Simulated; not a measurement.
# Phonon dispersion of SnTe

SnTe (space group Fm3̄m, No. 225), a = 6.370 Å. Frequencies computed with r²SCAN by linear response on a 4 × 4 × 4 mesh of wavevectors (a plane-wave cutoff of 500 eV and 12 × 12 × 12 k-points), at the computed lattice constants.

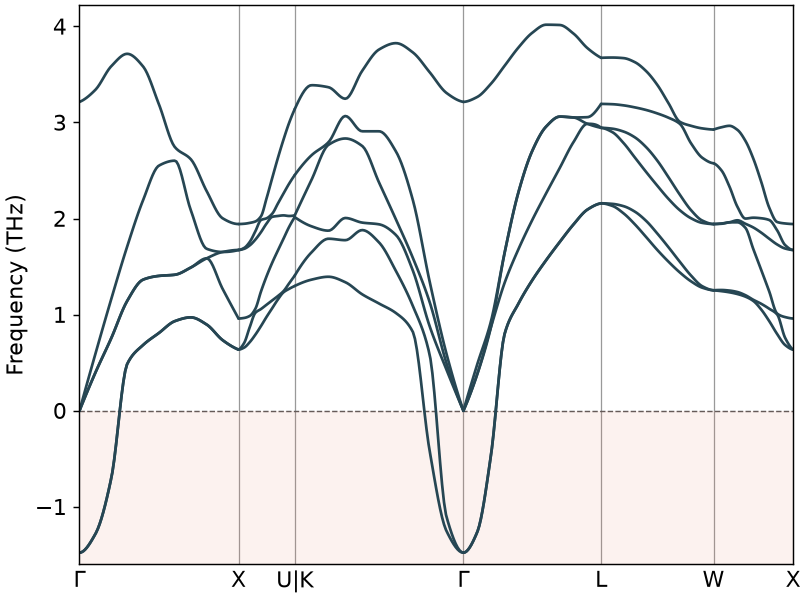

Imaginary frequencies are drawn below zero, as usual. Two branches dip below zero; the softest mode has 1.48i THz, at Γ. In the harmonic approximation the energy therefore falls when the atoms are displaced along that mode, so this structure of SnTe isn't a minimum of the energy with r²SCAN.

The lowest polar modes of SnTe at the zone centre depend strongly on volume, functional and k-points, so their values here are no measure of the real ones.

Measured cost: 22 min on 8 threads of Arm Neoverse V2, shared host (DFPT phonons, r2SCAN, SnTe, 2 atoms, k-mesh 12×12×12, cutoff 500 eV, q-mesh 4×4×4).
